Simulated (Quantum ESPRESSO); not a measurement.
# Resistivity of Ba from phonon scattering

Ba in the cubic space group Im3̄m; a = 4.768 Å. Computed with LDA in Quantum ESPRESSO: phonons by linear response on 4 × 4 × 4 wavevectors and couplings interpolated to a 32 × 32 × 32 mesh.

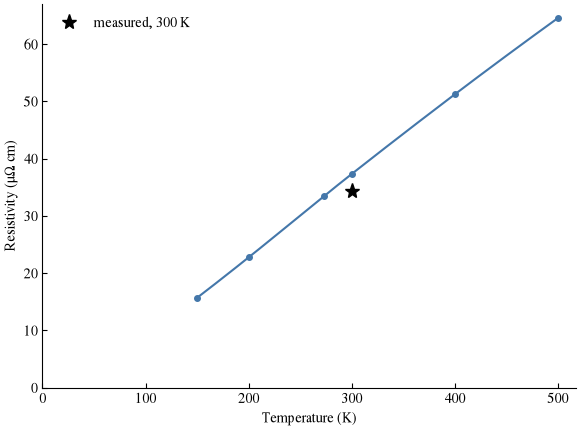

At 300 K scattering by phonons gives 37.3 μΩ cm. The measured resistivity of Ba is 34.3 μΩ cm, so the calculation is 9 % too high. Above room temperature the resistivity rises as T to the power 1.07, almost in proportion to T. Impurities, defects and surfaces, which add to the resistivity of a real sample, are left out.

Wall times in the study that this comes from, which may hold more runs than are used here (LDA, Ba, 1 atom, cutoff 598.7 eV), all on 8 MPI ranks of Arm Neoverse N1, shared host:

| program | run | k-mesh | q-mesh | fine q-mesh | dense mesh | wall time |
| --- | --- | --- | --- | --- | --- | --- |
| Quantum ESPRESSO's pw.x | SCF | 12×12×12 | – | – | – | 13 s |
| Quantum ESPRESSO's ph.x | phonons by linear response | 12×12×12 | 4×4×4 | – | – | 27 min |
| Quantum ESPRESSO's epw.x | resistivity from the Boltzmann equation | 8×8×8 | 4×4×4 | 16×16×16 | 32×32×32 | 30 min |

Each time is that of one step. Some steps read the files of earlier runs, which need not all be listed here.

[This study's Quantum ESPRESSO runs used version 7.5.]
